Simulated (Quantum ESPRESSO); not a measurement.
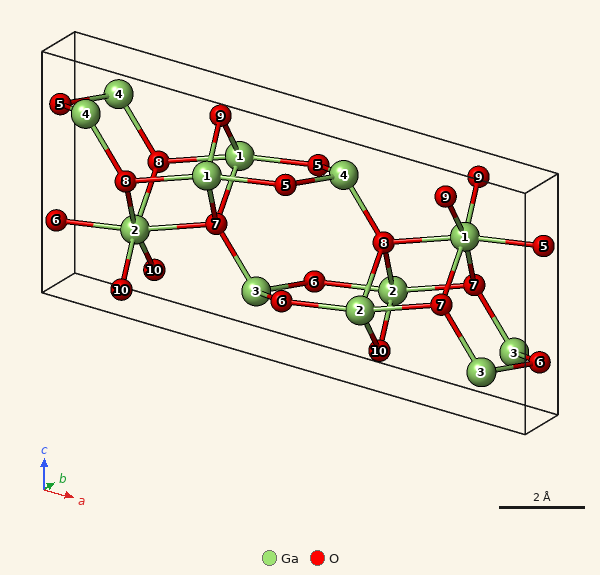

*The input geometry (ball-and-stick view of the cell 2 times as large as that of the calculation, set on its symmetry axes, seen slightly off an axis; atoms are numbered from 1 in the order of the input). An atom can appear more than once, as a periodic image.*

Near neighbours in the periodic cell (some may lie outside the picture): Ga has 6 O at 1.94 to 2.07 Å; Ga has 4 O at 1.83 to 1.86 Å; O has 3 Ga at 1.83 to 1.94 Å; O has 4 Ga at 1.86 to 2.07 Å.

**Relaxation of cell and atoms, with input and output: Ga2O3 (part 1 of 2)**

System: Ga2O3 (C2/m, 10 atoms in the cell).
Method: Kohn-Sham DFT of a periodic cell, BLYP, PseudoDojo 0.4.1 SR PBE standard, no spin polarisation (Quantum ESPRESSO 7.5).

The structure derives from an entry of the Crystallography Open Database.

### Input
```
&CONTROL
  calculation = 'vc-relax'
  prefix = 'pwscf'
  outdir = './tmp'
  pseudo_dir = './pseudo'
  tprnfor = .true.
  tstress = .true.
  disk_io = 'low'
  nstep = 40
  forc_conv_thr = 0.0004
  etot_conv_thr = 1d-05
/
&SYSTEM
  ibrav = 0
  nat = 10
  ntyp = 2
  ecutwfc = 84
  nbnd = 57
  input_dft = 'blyp'
  occupations = 'smearing'
  smearing = 'fd'
  degauss = 0.00367493
/
&ELECTRONS
  conv_thr = 2d-09
  electron_maxstep = 120
  mixing_beta = 0.5
/
&IONS
  ion_dynamics = 'bfgs'
/
&CELL
  cell_dynamics = 'bfgs'
  press = 0
  press_conv_thr = 0.3
/
ATOMIC_SPECIES
Ga    69.7230 Ga.upf
O     15.9990 O.upf
CELL_PARAMETERS bohr
  11.5405574431   -2.8696436066    0.0000000000
  11.5405574431    2.8696436066    0.0000000000
  -2.6191394250    0.0000000000   10.6391745941
ATOMIC_POSITIONS bohr
Ga     6.0818304925    0.0000000000    7.2982609880
Ga    14.3801449687    0.0000000000    3.3409136060
Ga    20.4543027511    0.0000000000    2.1852864616
Ga     0.0076727101    0.0000000000    8.4538881324
O      9.6881217656    0.0000000000    7.9091623932
O     10.7738536956    0.0000000000    2.7300122008
O     17.9371175756    0.0000000000    4.6471914627
O      2.5248578856    0.0000000000    5.9919831314
O     16.9527135712    0.0000000000    9.4709932236
O      3.5092618899    0.0000000000    1.1681813704
K_POINTS automatic
4 4 2 0 0 0
```

Hardware: 1 thread of AMD EPYC (Zen 3), 24 GiB of memory available, shared host.

Run as:
```bash
OMP_NUM_THREADS=1 pw.x -in pw.in > pw.out
```

### What the program printed
```
This program is part of the open-source Quantum ESPRESSO suite
     for quantum simulation of materials; please cite
         "P. Giannozzi et al., J. Phys.:Condens. Matter 21 395502 (2009);
         "P. Giannozzi et al., J. Phys.:Condens. Matter 29 465901 (2017);
         "P. Giannozzi et al., J. Chem. Phys. 152 154105 (2020);
          URL
     in publications or presentations arising from this work. More details at

     IMPORTANT: XC functional enforced from input :
     Exchange-correlation= BLYP
                           (   1   3   1   3   0   0   0)
     Any further DFT definition will be discarded
     Please, verify this is what you really want

     Message from routine setup:
     using ibrav=0 with symmetry is DISCOURAGED, use correct ibrav instead

     G-vector sticks info
     --------------------
     sticks:   dense  smooth     PW     G-vecs:    dense   smooth      PW
     Sum        1767    1767    533                73341    73341   12037

     Using Slab Decomposition

     bravais-lattice index     =            0
     lattice parameter (alat)  =      11.8920  a.u.
     unit-cell volume          =     704.6812 (a.u.)^3
     number of atoms/cell      =           10
     number of atomic types    =            2
     number of electrons       =        88.00
     number of Kohn-Sham states=           57
     kinetic-energy cutoff     =      84.0000  Ry
     charge density cutoff     =     336.0000  Ry
     scf convergence threshold =      2.0E-09
     mixing beta               =       0.5000
     number of iterations used =            8  plain     mixing
     energy convergence thresh.=      1.0E-05
     force convergence thresh. =      4.0E-04
     press convergence thresh. =      3.0E-01
     Exchange-correlation= BLYP
                           (   1   3   1   3   0   0   0)
     nstep                     =           40

     celldm(1)=  11.891986  celldm(2)=   0.000000  celldm(3)=   0.000000
     celldm(4)=   0.000000  celldm(5)=   0.000000  celldm(6)=   0.000000

     crystal axes: (cart. coord. in units of alat)
               a(1) = (   0.970448  -0.241309   0.000000 )
               a(2) = (   0.970448   0.241309   0.000000 )
               a(3) = (  -0.220244   0.000000   0.894651 )

     reciprocal axes: (cart. coord. in units 2 pi/alat)
               b(1) = (  0.515226 -2.072032  0.126838 )
               b(2) = (  0.515226  2.072032  0.126838 )
               b(3) = ( -0.000000  0.000000  1.117755 )

     PseudoPot. # 1 for Ga read from file:
     Ga.upf
     Pseudo is Norm-conserving + core correction, Zval = 13.0
     Generated using ONCVPSP code by D. R. Hamann
     Using radial grid of 1902 points,  6 beta functions with:
                l(1) =   0
                l(2) =   0
                l(3) =   1
                l(4) =   1
                l(5) =   2
                l(6) =   2

     PseudoPot. # 2 for O  read from file:
     O.upf
     Pseudo is Norm-conserving + core correction, Zval =  6.0
     Generated using ONCVPSP code by D. R. Hamann
     Using radial grid of  936 points,  5 beta functions with:
                l(1) =   0
                l(2) =   0
                l(3) =   1
                l(4) =   1
                l(5) =   2

     atomic species   valence    mass     pseudopotential
     Ga               13.00    69.72300     Ga( 1.00)
     O                 6.00    15.99900     O ( 1.00)

      4 Sym. Ops., with inversion, found

   Cartesian axes

     site n.     atom                  positions (alat units)
         1        Ga     tau(   1) = (   0.5114226   0.0000000   0.6137126  )
         2        Ga     tau(   2) = (   1.2092299   0.0000000   0.2809382  )
         3        Ga     tau(   3) = (   1.7200074   0.0000000   0.1837613  )
         4        Ga     tau(   4) = (   0.0006452   0.0000000   0.7108895  )
         5        O      tau(   5) = (   0.8146765   0.0000000   0.6650834  )
         6        O      tau(   6) = (   0.9059760   0.0000000   0.2295674  )
         7        O      tau(   7) = (   1.5083366   0.0000000   0.3907835  )
         8        O      tau(   8) = (   0.2123159   0.0000000   0.5038673  )
         9        O      tau(   9) = (   1.4255579   0.0000000   0.7964182  )
        10        O      tau(  10) = (   0.2950947   0.0000000   0.0982327  )

     number of k points=    14  Fermi-Dirac smearing, width (Ry)=  0.0037
                       cart. coord. in units 2pi/alat
        k(    1) = (   0.0000000   0.0000000   0.0000000), wk =   0.0625000
        k(    2) = (   0.0000000   0.0000000  -0.5588773), wk =   0.0625000
        k(    3) = (   0.1288064   0.5180079   0.0317094), wk =   0.2500000
        k(    4) = (   0.1288064   0.5180079  -0.5271678), wk =   0.2500000
        k(    5) = (  -0.2576129  -1.0360159  -0.0634188), wk =   0.1250000
        k(    6) = (  -0.2576129  -1.0360159  -0.6222961), wk =   0.1250000
        k(    7) = (   0.2576129   0.0000000   0.0634188), wk =   0.1250000
        k(    8) = (   0.2576129   0.0000000  -0.4954584), wk =   0.1250000
        k(    9) = (  -0.1288064  -1.5540238  -0.0317094), wk =   0.2500000
        k(   10) = (  -0.1288064  -1.5540238  -0.5905867), wk =   0.2500000
        k(   11) = (   0.0000000  -1.0360159   0.0000000), wk =   0.1250000
        k(   12) = (   0.0000000  -1.0360159  -0.5588773), wk =   0.1250000
        k(   13) = (  -0.5152258   0.0000000  -0.1268377), wk =   0.0625000
        k(   14) = (  -0.5152258   0.0000000  -0.6857149), wk =   0.0625000

     Dense  grid:    73341 G-vectors     FFT dimensions: (  72,  72,  64)

     Initial potential from superposition of free atoms

     starting charge      87.9893, renormalised to      88.0000
     Starting wfcs are   60 randomized atomic wfcs

     Self-consistent Calculation

     iteration #  1     ecut=    84.00 Ry     beta= 0.50
     Davidson diagonalization with overlap
     ethr =  1.00E-02,  avg # of iterations =  3.5

     total energy              =    -808.61070985 Ry
     estimated scf accuracy    <       2.54514418 Ry

     iteration #  2     ecut=    84.00 Ry     beta= 0.50
     Davidson diagonalization with overlap
     ethr =  2.89E-03,  avg # of iterations =  2.0

     total energy              =    -809.37600939 Ry
     estimated scf accuracy    <       0.43875001 Ry

     iteration #  3     ecut=    84.00 Ry     beta= 0.50
     Davidson diagonalization with overlap
     ethr =  4.99E-04,  avg # of iterations =  2.2

     total energy              =    -809.44781995 Ry
     estimated scf accuracy    <       0.01853163 Ry

     iteration #  4     ecut=    84.00 Ry     beta= 0.50
     Davidson diagonalization with overlap
     ethr =  2.11E-05,  avg # of iterations =  8.4

     total energy              =    -809.44930971 Ry
     estimated scf accuracy    <       0.00613276 Ry

     iteration #  5     ecut=    84.00 Ry     beta= 0.50
     Davidson diagonalization with overlap
     ethr =  6.97E-06,  avg # of iterations =  2.4

     total energy              =    -809.45014293 Ry
     estimated scf accuracy    <       0.00056433 Ry

     iteration #  6     ecut=    84.00 Ry     beta= 0.50
     Davidson diagonalization with overlap
     ethr =  6.41E-07,  avg # of iterations =  4.0

     total energy              =    -809.45018756 Ry
     estimated scf accuracy    <       0.00004962 Ry

     iteration #  7     ecut=    84.00 Ry     beta= 0.50
     Davidson diagonalization with overlap
     ethr =  5.64E-08,  avg # of iterations =  2.0

     total energy              =    -809.45020043 Ry
     estimated scf accuracy    <       0.00000268 Ry

     iteration #  8     ecut=    84.00 Ry     beta= 0.50
     Davidson diagonalization with overlap
     ethr =  3.05E-09,  avg # of iterations =  2.8

     total energy              =    -809.45020085 Ry
     estimated scf accuracy    <       0.00000151 Ry

     iteration #  9     ecut=    84.00 Ry     beta= 0.50
     Davidson diagonalization with overlap
     ethr =  1.72E-09,  avg # of iterations =  1.4

     total energy              =    -809.45020082 Ry
     estimated scf accuracy    <       0.00000039 Ry

     iteration # 10     ecut=    84.00 Ry     beta= 0.50
     Davidson diagonalization with overlap
     ethr =  4.45E-10,  avg # of iterations =  2.0

     total energy              =    -809.45020086 Ry
     estimated scf accuracy    <       0.00000003 Ry

[... 97 further cycles ...]
     iteration #  4     ecut=    84.00 Ry     beta= 0.50
     Davidson diagonalization with overlap
     ethr =  2.20E-05,  avg # of iterations =  5.7

     total energy              =    -809.47475668 Ry
     estimated scf accuracy    <       0.00762988 Ry

     iteration #  5     ecut=    84.00 Ry     beta= 0.50
     Davidson diagonalization with overlap
     ethr =  8.67E-06,  avg # of iterations =  2.8

     total energy              =    -809.47590275 Ry
     estimated scf accuracy    <       0.00046167 Ry

     iteration #  6     ecut=    84.00 Ry     beta= 0.50
     Davidson diagonalization with overlap
     ethr =  5.25E-07,  avg # of iterations =  5.4

     total energy              =    -809.47595642 Ry
     estimated scf accuracy    <       0.00003159 Ry

     iteration #  7     ecut=    84.00 Ry     beta= 0.50
     Davidson diagonalization with overlap
     ethr =  3.59E-08,  avg # of iterations =  2.1

     total energy              =    -809.47596495 Ry
     estimated scf accuracy    <       0.00000277 Ry

     iteration #  8     ecut=    84.00 Ry     beta= 0.50
     Davidson diagonalization with overlap
     ethr =  3.15E-09,  avg # of iterations =  2.0

     total energy              =    -809.47596548 Ry
     estimated scf accuracy    <       0.00000033 Ry

     iteration #  9     ecut=    84.00 Ry     beta= 0.50
     Davidson diagonalization with overlap
     ethr =  3.80E-10,  avg # of iterations =  2.1

     total energy              =    -809.47596553 Ry
     estimated scf accuracy    <       0.00000009 Ry

     iteration # 10     ecut=    84.00 Ry     beta= 0.50
     Davidson diagonalization with overlap
     ethr =  1.05E-10,  avg # of iterations =  2.0

     total energy              =    -809.47596554 Ry
     estimated scf accuracy    <       0.00000002 Ry

     iteration # 11     ecut=    84.00 Ry     beta= 0.50
     Davidson diagonalization with overlap
     ethr =  2.33E-11,  avg # of iterations =  2.0

     total energy              =    -809.47596554 Ry
     estimated scf accuracy    <          1.0E-09 Ry

     iteration # 12     ecut=    84.00 Ry     beta= 0.50
     Davidson diagonalization with overlap
     ethr =  1.15E-12,  avg # of iterations =  2.0

     total energy              =    -809.47596554 Ry
     estimated scf accuracy    <          9.4E-11 Ry

     iteration # 13     ecut=    84.00 Ry     beta= 0.50
     Davidson diagonalization with overlap
     ethr =  1.07E-13,  avg # of iterations =  2.0

     End of self-consistent calculation

          k = 0.0000 0.0000 0.0000 (  9927 PWs)   bands (ev):

   -10.0900  -9.1514  -9.0954  -8.9985  -8.5870  -8.5730  -4.8825  -4.8418
    -4.8383  -4.7776  -4.7287  -4.7250  -4.7094  -4.7056  -4.6467  -4.5547
    -4.5515  -4.5478  -4.5391  -4.5375  -4.4985  -4.4866  -4.4361  -4.3320
    -4.2090  -4.1207   1.5796   2.6134   3.6430   4.4436   5.0433   5.7184
     5.9252   6.1894   6.4021   6.4051   6.7264   6.7278   7.2743   7.5733
     7.6581   7.8320   7.9921   8.2452  10.0860  13.4434  14.2040  14.6078
    15.8112  16.5908  17.0525  17.3581  19.2469  20.0279  20.2908  20.4902
    20.9675

          k = 0.0006-0.0000-0.5458 (  9890 PWs)   bands (ev):
```

Time and hardware: the BLYP cell relaxation behind this (10 atoms in its input) took 28 min on one thread of AMD EPYC 7B13 (Zen 3). The machine was shared, so the time is rough.
